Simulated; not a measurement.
# TlCl (Pm-3m): converging a phonon calculation, part 3 of 4

Wanted: convergence of the phonons of TlCl (Pm-3m) against cost.

DFT LDA, scalar-relativistic, plane waves, PAW; PAW set soft_1.

So far, highest frequency on the path or at a solved wavevector (cm⁻¹): 177 in steps 3, 4, 6 and 11. The relaxed cell has a = 3.694 Å (conventional setting).

The database entry behind the starting cell differs from later determinations by our own check (0.1 to 0.3 % short, probably kX units), so it need not match the best structure at ambient conditions.

### 13. The series together

Times are for 4 threads of Arm Neoverse V2, shared host. The series side by side:

```
no.    k-mesh  lowest mode on the q mesh (acoustic modes at Γ apart) (cm⁻¹)  highest frequency on the path or at a solved wavevector (cm⁻¹)     time  memory (GiB)
  1     8×8×8                                                         12.91                                                           176.6     20 s          0.46
  2  12×12×12                                                         12.95                                                           176.6     47 s          0.84
  3  18×18×18                                                         12.95                                                           176.6  2.2 min           1.9
```

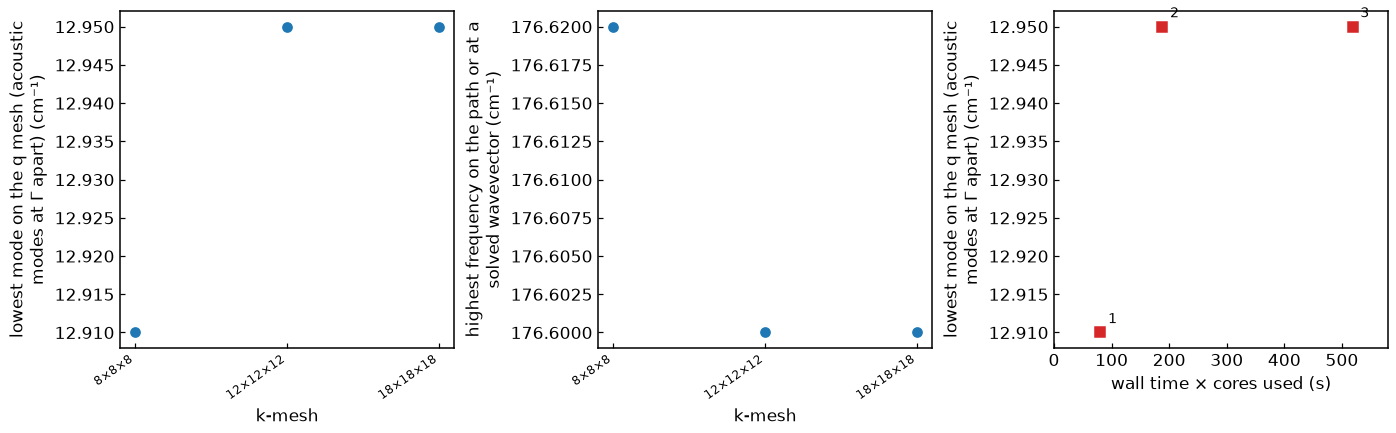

The series as plots; the last panel sets the first result against cost, with the runs numbered as in the table.

The phonon density of states has structure finer than the step of the table below, so its rows give means over 10 cm⁻¹, whole bins alone (the curve runs from 1 to 177 cm⁻¹). Peaks (cm⁻¹: height): 8×8×8 21.0: 0.102, 43.0: 0.0901, 55.0: 0.0647, 105.0: 0.104, 133.0: 0.0377; 12×12×12 21.0: 0.102, 43.0: 0.0893, 55.0: 0.0648, 105.0: 0.104, 133.0: 0.0377; 18×18×18 21.0: 0.102, 43.0: 0.0893, 55.0: 0.0648, 105.0: 0.104, 133.0: 0.0378.

The runs together. Table of phonon density of states by wavenumber; means over each step; values in 1/cm⁻¹/cell:

```
wavenumber (cm⁻¹)    8×8×8  12×12×12  18×18×18
               10  0.00345   0.00341   0.00341
               20   0.0661    0.0660    0.0660
               30   0.0569    0.0568    0.0568
               40   0.0695    0.0692    0.0692
               50   0.0546    0.0548    0.0548
               60   0.0394    0.0395    0.0395
               70   0.0127    0.0127    0.0127
               80  0.00724   0.00722   0.00722
               90   0.0333    0.0332    0.0331
              100   0.0781    0.0777    0.0777
              110   0.0545    0.0549    0.0549
              120   0.0253    0.0254    0.0254
              130   0.0312    0.0311    0.0311
              140   0.0244    0.0245    0.0245
              150   0.0155    0.0155    0.0155
              160   0.0161    0.0160    0.0161
              170   0.0115    0.0116    0.0116
```

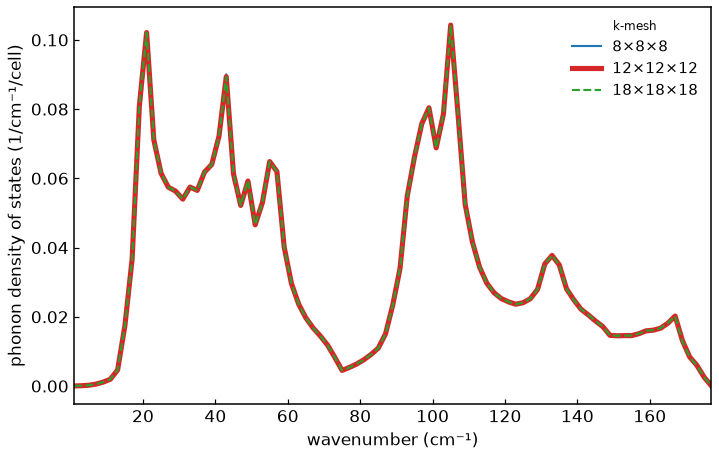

Phonon density of states, plotted against wavenumber.

The runs together, line C_V. C_V, 8×8×8 = 12×12×12 = 18×18×18 against temperature:

```
temperature (K)  C_V, 8×8×8 = 12×12×12 = 18×18×18 (J/mol-atom/K)
              0                                                0
             50                                             16.5
            100                                             22.0
            150                                             23.5
            200                                             24.1
            250                                             24.4
            300                                             24.6
            350                                             24.7
            400                                             24.7
            450                                             24.8
            500                                             24.8
            550                                             24.8
            600                                             24.8
            650                                             24.9
            700                                             24.9
            750                                             24.9
            800                                             24.9
            850                                             24.9
            900                                             24.9
            950                                             24.9
           1000                                             24.9
```

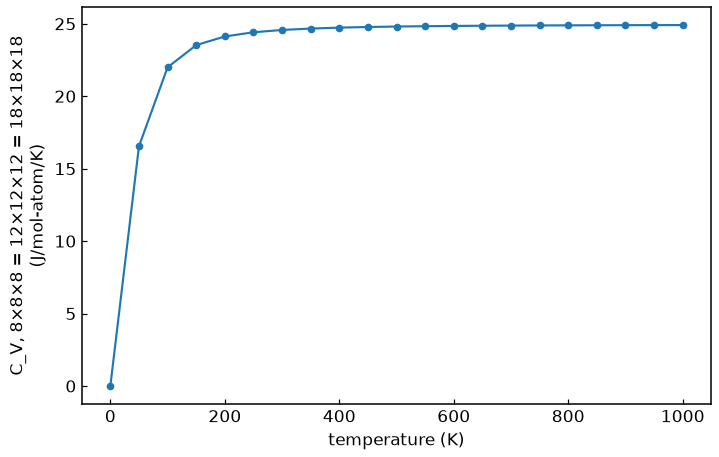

C_V, 8×8×8 = 12×12×12 = 18×18×18, plotted against temperature.

### 14. Another cutoff, cutoff 170 eV, q mesh 2×2×2

The cutoff is set to 170 eV on a small fixed q mesh.

File input.yaml:

```yaml
crystal:
  lattice:
    - [3.6939285302, 0.0, 0.0]
    - [0.0, 3.6939285302, 0.0]
    - [0.0, 0.0, 3.6939285302]
  atoms:
    - { symbol: Tl, position: [0.0, 0.0, 0.0] }
    - { symbol: Cl, position: [0.5, 0.5, 0.5] }
kpoints:
  mp_grid: { grid: [12, 12, 12] }
hamiltonian:
  xc: lda
  pseudopotentials: { kind: paw, paw: { folder: soft_1 }, xc_functional: pbe }
scf:
  occupations: { method: fixed }
output:
  eigenvalues: true
phonons:
  method: dfpt
  qmesh: [2, 2, 2]
  temperatures: { t_max: 1000, t_step: 50 }
  qpath:
    path:
      - [[0.0, 0.0, 0.0], [0.0, 0.5, 0.0], [0.5, 0.5, 0.0], [0.0, 0.0, 0.0], [0.5, 0.5, 0.5], [0.0, 0.5, 0.0]]
      - [[0.5, 0.5, 0.5], [0.5, 0.5, 0.0]]
    npoints: 10
basis:
  ecutwfc: 170
```

Launch:

```
$ dft run input.yaml --threads 4 --pin off --max-ram 10240MiB --backend cpu --events-out ev --progress --plain --runs-dir out
```

Numbers of over 12 decimals in the logs are rounded to 6 here.

Log:

```text
Warning: basis.ecutwfc = 170 eV is below the records' recommended 420 eV, and the density's cutoff is lower with it unless basis.ecutrho_ratio is high enough to keep the records' density cutoff: compare with a run at a higher cutoff
[...]
Crystal: 2 atoms, lattice volume = 50.404 Å³
Basis set: ecut = 170 eV, 251 PW (Γ), exchange–correlation on 32×32×32 points (8 copies of the dense FFT grid, shifted against one another)
Bands: 14, of which v1, the nominal top of the filled ones, is band 10 counted from 1 (9 counted from 0)
Symmetry: 48 space group operations
k-points: 84 of 1728
[...]
SCF iter   1: F=—  HF=-12185.530249 eV  |F-HF|=—  |Δ(HF+E_count)|=         —  Δρ=7.43e-2  dr2=2.10e0  ethr=3.10e-3  ⟨swp⟩=4.0  Hψ=5608  notcnv=0  defer=36
[...]
SCF iter   8: F=-12184.547522 eV  HF=-12184.547522 eV  |F-HF|=3.64e-12  |Δ(HF+E_count)|=  1.02e-10  Δρ=5.83e-8  dr2=1.40e-12  ethr=1.00e-12  ⟨swp⟩=4.8  Hψ=6662  notcnv=0
SCF 1 converged in 8 iterations: F = -12184.547522 eV  dr2 = 1.40e-12
[...]
k-points: 196 of 1728 (irreducible under 8 space group operations, time reversal used)
[...]
SCF iter   3: F=-12184.547522 eV  HF=-12184.547522 eV  |F-HF|=9.09e-12  |Δ(HF+E_count)|=  5.46e-12  Δρ=3.48e-8  dr2=2.20e-13  ethr=1.00e-12  ⟨swp⟩=1.0  Hψ=6272  notcnv=0
SCF 2 converged in 3 iterations: F = -12184.547522 eV  dr2 = 2.20e-13
[...]
SCF converged after 8 iterations
Free energy (F): -12184.547522 eV
[...]
Internal energy: -12184.547522 eV  (E = F + TS)
E sigma→0 (E₀):  -12184.547522 eV
Fermi energy:    6.485584 eV
[...]
--- Band table (eV; the first three rows and the last of 84) ---
  k-point 0: bands = [... 6 lower, 1.3176, 4.6667, 4.6667, 4.6667, 14.2856, 14.2856, 15.1444, 15.1444]
  k-point 1: bands = [... 6 lower, 1.2269, 4.7015, 4.7015, 4.7283, 13.6973, 14.3206, 15.0293, 15.0293]
  k-point 2: bands = [... 6 lower, 0.9893, 4.7996, 4.7996, 4.9379, 12.5475, 14.4218, 14.7160, 14.7160]
  k-point 83: bands = [... 6 lower, 3.9016, 4.1014, 4.1014, 4.1014, 8.7091, 8.7091, 8.7091, 20.0283]
[...]
ASR residual: 4.101e-5 → 0.000e0 eV/Å²; symmetrization residual: 1.310e-5 eV/Å²
  ASR residual per site (eV/Å²): 1.33e-5 4.10e-5
  Γ frequencies (cm⁻¹): 0.00 0.00 0.00 117.73 117.73 117.73
  Unit cell's response to a homogeneous field, on a k mesh of 12×12×12: 1 representative field direction (Σ response iterations 7)
  ε∞ (high-frequency dielectric tensor):
        5.737398    -0.000000    -0.000000
       -0.000000     5.737398     0.000000
       -0.000000     0.000000     5.737398
  ε⁰ (static dielectric tensor): not given — the deck does not say what the cell's rigid motions are, and on a molecule in a box or a wire the rigid rotations would enter the sum over the modes at Γ. For a crystal or a slab, whose only rigid motions are the translations, set phonons.rigid_motions: translations.
  Born effective charges Z* (e; rows j = field, columns β = displacement):
    site 0:
         1.96812   -0.00000   -0.00000
        -0.00000    1.96812    0.00000
         0.00000    0.00000    1.96812
    site 1:
        -1.96812    0.00000    0.00000
         0.00000   -1.96812    0.00000
         0.00000    0.00000   -1.96812
  Z* charge neutrality: 1.003e-5 e pre-enforcement
  k-mesh period / interband length: 44.3 Å / 2.98 Å = 14.88 at k = (0.0000, 0.0000, -0.5000), direct gap 1.951 eV — 14 or more, which is no proof of convergence
  optical modes at Γ without the LO–TO term, one row a degenerate level:
      ω (cm⁻¹)  modes    IR ((D/Å)²/amu)
        117.73      3             8.8743
  optical modes at Γ + LO–TO along q̂ = [1.0000, 0.0000, 0.0000]:
      ω (cm⁻¹)  modes    IR ((D/Å)²/amu)
        117.73      2             5.9162
        188.89      1             2.9581
  optical modes at Γ + LO–TO along q̂ = [0.0000, 1.0000, 0.0000]:
      ω (cm⁻¹)  modes    IR ((D/Å)²/amu)
        117.73      2             5.9162
        188.89      1             2.9581
  optical modes at Γ + LO–TO along q̂ = [0.0000, 0.0000, 1.0000]:
      ω (cm⁻¹)  modes    IR ((D/Å)²/amu)
        117.73      2             5.9162
        188.89      1             2.9581
--- Phonons (arbitrary-q DFPT): 4 irreducible q on the 2×2×2 mesh ---
[...]
interpolated dispersion: 63 rows × 6 modes
[...]
```

Elapsed: 14 s, on 4 threads of Arm Neoverse V2, shared host; peak memory 0.4 GiB; 48 s of CPU time.

The run finished; it serves as a test, and its numbers are not taken as the result.

### 15. Another cutoff, cutoff 230 eV, q mesh 2×2×2

The cutoff is set to 230 eV on a small fixed q mesh.

Changes to input.yaml since step 14:

```diff
@@ -27,2 +27,2 @@
 basis:
-  ecutwfc: 170
+  ecutwfc: 230
```

Log:

```text
[...]
Crystal: 2 atoms, lattice volume = 50.404 Å³
Basis set: ecut = 230 eV, 389 PW (Γ), exchange–correlation on 40×40×40 points (8 copies of the dense FFT grid, shifted against one another)
Bands: 14, of which v1, the nominal top of the filled ones, is band 10 counted from 1 (9 counted from 0)
Symmetry: 48 space group operations
k-points: 84 of 1728
[...]
SCF iter   1: F=—  HF=-12193.901256 eV  |F-HF|=—  |Δ(HF+E_count)|=         —  Δρ=4.21e-2  dr2=1.69e0  ethr=3.10e-3  ⟨swp⟩=4.0  Hψ=5500  notcnv=0  defer=89
[...]
SCF iter   9: F=-12193.316745 eV  HF=-12193.316745 eV  |F-HF|=1.09e-11  |Δ(HF+E_count)|=  2.36e-11  Δρ=3.28e-8  dr2=1.14e-12  ethr=1.00e-12  ⟨swp⟩=6.4  Hψ=6064  notcnv=0
SCF 1 converged in 9 iterations: F = -12193.316745 eV  dr2 = 1.14e-12
[...]
k-points: 196 of 1728 (irreducible under 8 space group operations, time reversal used)
[...]
SCF iter   5: F=-12193.316745 eV  HF=-12193.316745 eV  |F-HF|=2.18e-11  |Δ(HF+E_count)|=  3.27e-11  Δρ=4.54e-7  dr2=7.58e-11  ethr=1.00e-12  ⟨swp⟩=5.2  Hψ=8071  notcnv=0
SCF 2 converged in 5 iterations: F = -12193.316745 eV  dr2 = 7.58e-11
[...]
Bands: 11, of which v1, the nominal top of the filled ones, is band 10 counted from 1 (9 counted from 0)
k-points: 56 of 1728
[...]
Eigensolver: Dense (56 Hₖ)
SCF iter   1: F=—  HF=-12194.000892 eV  |F-HF|=—  |Δ(HF+E_count)|=         —  Δρ=1.23e-2  dr2=3.78e-2  ethr=1.00e-1
[...]
SCF iter   6: F=-12193.978717 eV  HF=-12193.978717 eV  |F-HF|=2.35e-10  |Δ(HF+E_count)|=   8.19e-8  Δρ=2.39e-6  dr2=1.58e-9  ethr=3.88e-9
SCF 1 converged in 6 iterations: F = -12193.978717 eV  dr2 = 1.58e-9
[...]
SCF converged after 9 iterations
Free energy (F): -12193.316745 eV
[...]
Internal energy: -12193.316745 eV  (E = F + TS)
E sigma→0 (E₀):  -12193.316745 eV
Fermi energy:    6.613953 eV
[...]
--- Band table (eV; the first three rows and the last of 84) ---
  k-point 0: bands = [... 6 lower, 1.5910, 4.5694, 4.5694, 4.5694, 13.9555, 13.9555, 14.8141, 14.8141]
  k-point 1: bands = [... 6 lower, 1.4845, 4.6037, 4.6037, 4.6549, 13.3816, 13.9926, 14.6389, 14.6389]
  k-point 2: bands = [... 6 lower, 1.2122, 4.7023, 4.7023, 4.8965, 12.2513, 14.1030, 14.3008, 14.3008]
  k-point 83: bands = [... 6 lower, 4.0380, 4.0380, 4.0380, 4.3606, 8.5220, 8.5220, 8.5220, 19.8857]
[...]
ASR residual: 1.778e-5 → 0.000e0 eV/Å²; symmetrization residual: 1.681e-5 eV/Å²
  ASR residual per site (eV/Å²): 1.78e-5 1.26e-5
  Γ frequencies (cm⁻¹): 0.00 0.00 0.00 60.62 60.62 60.62
  Unit cell's response to a homogeneous field: 3 representative field directions (Σ response iterations 15)
  ε∞ (high-frequency dielectric tensor):
        6.296755     0.000000     0.000000
        0.000000     6.296755    -0.000000
        0.000000    -0.000000     6.296755
[...]
Born effective charges Z* (e; rows j = field, columns β = displacement):
    site 0:
         2.15753    0.00000    0.00000
        -0.00000    2.15753    0.00000
         0.00000    0.00000    2.15753
    site 1:
        -2.15753   -0.00000    0.00000
         0.00000   -2.15753    0.00000
         0.00000    0.00000   -2.15753
  Z* charge neutrality: 2.296e-2 e pre-enforcement
  solved inside a basis spanned on the 12×12×12 k-mesh, on 12×12×12 k-points, its susceptibility summed on 16×16×16: ε∞ is read to err by 4.1e-2, Z* by 3.8e-2 e; Z* is corrected for what the basis lacks
  optical modes at Γ without the LO–TO term, one row a degenerate level:
      ω (cm⁻¹)  modes    IR ((D/Å)²/amu)
         60.62      3            10.6647
  optical modes at Γ + LO–TO along q̂ = [1.0000, 0.0000, 0.0000]:
      ω (cm⁻¹)  modes    IR ((D/Å)²/amu)
         60.62      2             7.1098
        166.02      1             3.5549
  optical modes at Γ + LO–TO along q̂ = [0.0000, 1.0000, 0.0000]:
      ω (cm⁻¹)  modes    IR ((D/Å)²/amu)
         60.62      2             7.1098
        166.02      1             3.5549
  optical modes at Γ + LO–TO along q̂ = [0.0000, 0.0000, 1.0000]:
      ω (cm⁻¹)  modes    IR ((D/Å)²/amu)
         60.62      2             7.1098
        166.02      1             3.5549
--- Phonons (arbitrary-q DFPT): 4 irreducible q on the 2×2×2 mesh ---
[...]
interpolated dispersion: 63 rows × 6 modes
[...]
```

Run time: 35 s. Hardware: 4 threads; peak memory 0.74 GiB.

The run finished; it serves as a test, and its numbers are not taken as the result.

### 16. Another cutoff, cutoff 290 eV, q mesh 2×2×2

The cutoff is set to 290 eV on a small fixed q mesh.

Changes to input.yaml since step 15:

```diff
@@ -27,2 +27,2 @@
 basis:
-  ecutwfc: 230
+  ecutwfc: 290
```

Log:

```text
[...]
Crystal: 2 atoms, lattice volume = 50.404 Å³
Basis set: ecut = 290 eV, 587 PW (Γ), exchange–correlation on 48×48×48 points (8 copies of the dense FFT grid, shifted against one another)
Bands: 14, of which v1, the nominal top of the filled ones, is band 10 counted from 1 (9 counted from 0)
Symmetry: 48 space group operations
k-points: 84 of 1728
[...]
SCF iter   1: F=—  HF=-12194.697194 eV  |F-HF|=—  |Δ(HF+E_count)|=         —  Δρ=4.44e-2  dr2=1.94e0  ethr=3.10e-3  ⟨swp⟩=4.0  Hψ=5594  notcnv=0  defer=105
[...]
SCF iter   9: F=-12194.033598 eV  HF=-12194.033598 eV  |F-HF|=1.82e-12  |Δ(HF+E_count)|=  1.82e-12  Δρ=3.67e-8  dr2=1.42e-12  ethr=1.00e-12  ⟨swp⟩=5.0  Hψ=4365  notcnv=0
SCF 1 converged in 9 iterations: F = -12194.033598 eV  dr2 = 1.42e-12
[...]
k-points: 196 of 1728 (irreducible under 8 space group operations, time reversal used)
[...]
SCF iter   7: F=-12194.033598 eV  HF=-12194.033598 eV  |F-HF|=2.73e-11  |Δ(HF+E_count)|=  5.28e-11  Δρ=3.38e-7  dr2=5.08e-11  ethr=1.00e-12  ⟨swp⟩=5.6  Hψ=10223  notcnv=0
SCF 2 converged in 7 iterations: F = -12194.033598 eV  dr2 = 5.08e-11
[...]
Bands: 11, of which v1, the nominal top of the filled ones, is band 10 counted from 1 (9 counted from 0)
k-points: 56 of 1728
[...]
Eigensolver: Dense (56 Hₖ)
SCF iter   1: F=—  HF=-12194.052683 eV  |F-HF|=—  |Δ(HF+E_count)|=         —  Δρ=1.35e-3  dr2=3.65e-4  ethr=1.00e-1
[...]
SCF iter   5: F=-12194.052472 eV  HF=-12194.052472 eV  |F-HF|=1.66e-9  |Δ(HF+E_count)|=   4.67e-7  Δρ=7.02e-6  dr2=1.17e-8  ethr=7.61e-9
SCF 1 converged in 5 iterations: F = -12194.052472 eV  dr2 = 1.17e-8
[...]
SCF converged after 9 iterations
Free energy (F): -12194.033598 eV
[...]
Internal energy: -12194.033598 eV  (E = F + TS)
E sigma→0 (E₀):  -12194.033598 eV
Fermi energy:    6.625067 eV
[...]
--- Band table (eV; the first three rows and the last of 84) ---
  k-point 0: bands = [... 6 lower, 1.6208, 4.5537, 4.5537, 4.5537, 13.9186, 13.9186, 14.7106, 14.7106]
  k-point 1: bands = [... 6 lower, 1.5125, 4.5898, 4.5898, 4.6418, 13.3395, 13.9600, 14.5894, 14.5894]
  k-point 2: bands = [... 6 lower, 1.2367, 4.6899, 4.6899, 4.8855, 12.2123, 14.0725, 14.2588, 14.2588]
  k-point 83: bands = [... 6 lower, 4.0373, 4.0373, 4.0373, 4.4151, 8.4915, 8.4915, 8.4915, 19.8727]
[...]
ASR residual: 2.601e-5 → 0.000e0 eV/Å²; symmetrization residual: 2.471e-7 eV/Å²
  ASR residual per site (eV/Å²): 2.60e-5 2.18e-5
  Γ frequencies (cm⁻¹): 0.00 0.00 0.00 64.47 64.47 64.47
[...]
ε∞ (high-frequency dielectric tensor):
        6.325409     0.000000     0.000000
        0.000000     6.325409     0.000000
        0.000000     0.000000     6.325409
[...]
Born effective charges Z* (e; rows j = field, columns β = displacement):
    site 0:
         2.17147   -0.00000    0.00000
         0.00000    2.17147   -0.00000
         0.00000    0.00000    2.17147
    site 1:
        -2.17147    0.00000    0.00000
        -0.00000   -2.17147    0.00000
         0.00000   -0.00000   -2.17147
  Z* charge neutrality: 2.334e-3 e pre-enforcement
[...]
optical modes at Γ without the LO–TO term, one row a degenerate level:
      ω (cm⁻¹)  modes    IR ((D/Å)²/amu)
         64.47      3            10.8028
  optical modes at Γ + LO–TO along q̂ = [1.0000, 0.0000, 0.0000]:
      ω (cm⁻¹)  modes    IR ((D/Å)²/amu)
         64.47      2             7.2019
        168.06      1             3.6009
  optical modes at Γ + LO–TO along q̂ = [0.0000, 1.0000, 0.0000]:
      ω (cm⁻¹)  modes    IR ((D/Å)²/amu)
         64.47      2             7.2019
        168.06      1             3.6009
  optical modes at Γ + LO–TO along q̂ = [0.0000, 0.0000, 1.0000]:
      ω (cm⁻¹)  modes    IR ((D/Å)²/amu)
         64.47      2             7.2019
        168.06      1             3.6009
--- Phonons (arbitrary-q DFPT): 4 irreducible q on the 2×2×2 mesh ---
[...]
interpolated dispersion: 63 rows × 6 modes
[...]
```

The job ended after 32 s (4 threads; peak memory 0.62 GiB; 2 min of CPU time).

The run finished; it serves as a test, and its numbers are not taken as the result.

[end of part 3 of 4]

[Logs are printed without paths, hosts, clocks, repeated set-up lines and the standing remarks that a program may print on its own settings, such as how far it seeks lower states.]

[Hosts, paths, dates, database ids (printed as entryN), source tags and the programs' standing remarks are cut or masked in the printed files.]
